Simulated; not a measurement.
# Al vacancy in AlBO₃: how the atoms around it move

An Al vacancy in AlBO₃, a crystal with space group R3̄c: charge state +1, in a supercell of 79 atoms whose total spin moment was set to 2 μB. The atoms were relaxed with PBEsol.

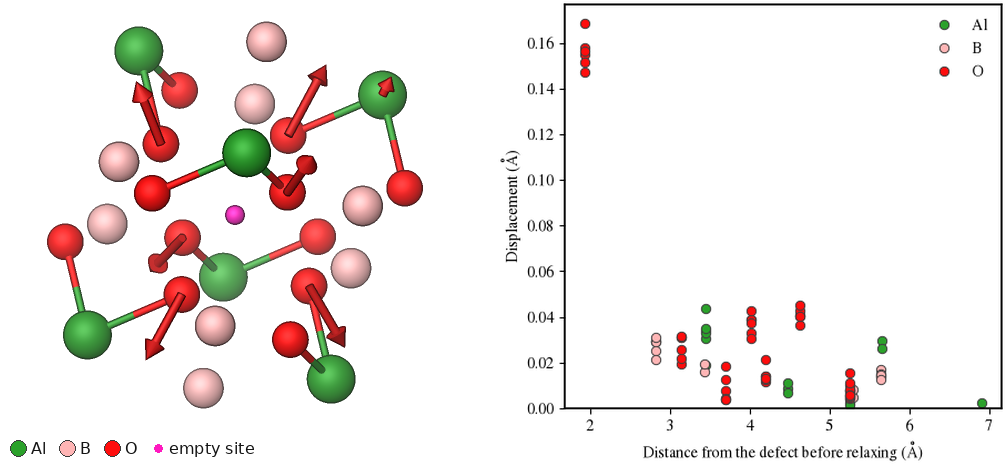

Left: the surroundings of the defect before relaxing, with arrows 9 times as long as the displacements. Right: how far each atom moves.

The nearest neighbours of the empty site are six O. Their distance from it grows from 1.93 to 2.08 Å on average. The largest displacement is 0.17 Å; beyond 4.5 Å, half the shortest distance between a defect and its periodic image, no atom moves by more than 0.05 Å.

Run time: 3.8 min on 4 threads of Arm Neoverse V1, shared host (relaxation of atoms, PBEsol, spin-polarised, Al15B16O48, 79 atoms, charge +1, k-mesh 1×1×1, cutoff 420 eV).
